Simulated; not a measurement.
# How the valence spectrum of 1T-TiSe₂ monolayer changes with photon energy

1T-TiSe₂ monolayer, a = 3.536 Å in the plane. A PBE calculation by the program (a plane-wave cutoff of 420 eV and 18 × 18 × 1 k-points). Each shell's density of states is weighted with its atomic cross section and its angular factor (linearly polarised light, analyser at 30°) and broadened (Gaussian of 0.3 eV, Lorentzian of 0.1 eV). Atoms further below the surface count less.

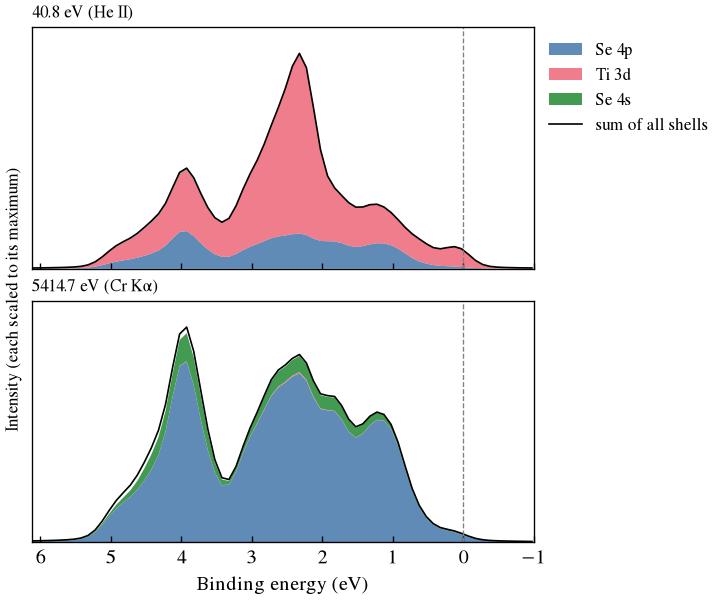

At 40.8 eV the plotted intensity is mainly Ti 3d (73 %) with Se 4p (26 %). At 5414.7 eV the plotted intensity is mostly Se 4p (88 %). The share of Se 4p grows the most on going to the higher photon energy. Between 40.8 and 5414.7 eV the cross section per electron falls by a factor of 4.4 × 10⁶ for Ti 3d and of 5900 for Se 4p. Another strong line lies outside the plot: Se 4s at 12.3 eV (with 5414.7 eV photons).

The levels are Kohn–Sham ones, so measured peaks can lie elsewhere, and satellites and background are missing. By the usual oxidation states every shell is full or empty here, so PBE may have closed a gap that the real material has. The real material distorts into a charge-density wave below some temperature, which this small cell can't hold.

Measured cost: 23 s on 4 threads of Intel Xeon at 2.80GHz (Skylake/Cascade Lake), shared host (SCF, bands and DOS, PBE, TiSe2, 3 atoms, k-mesh 18×18×1, cutoff 420 eV).
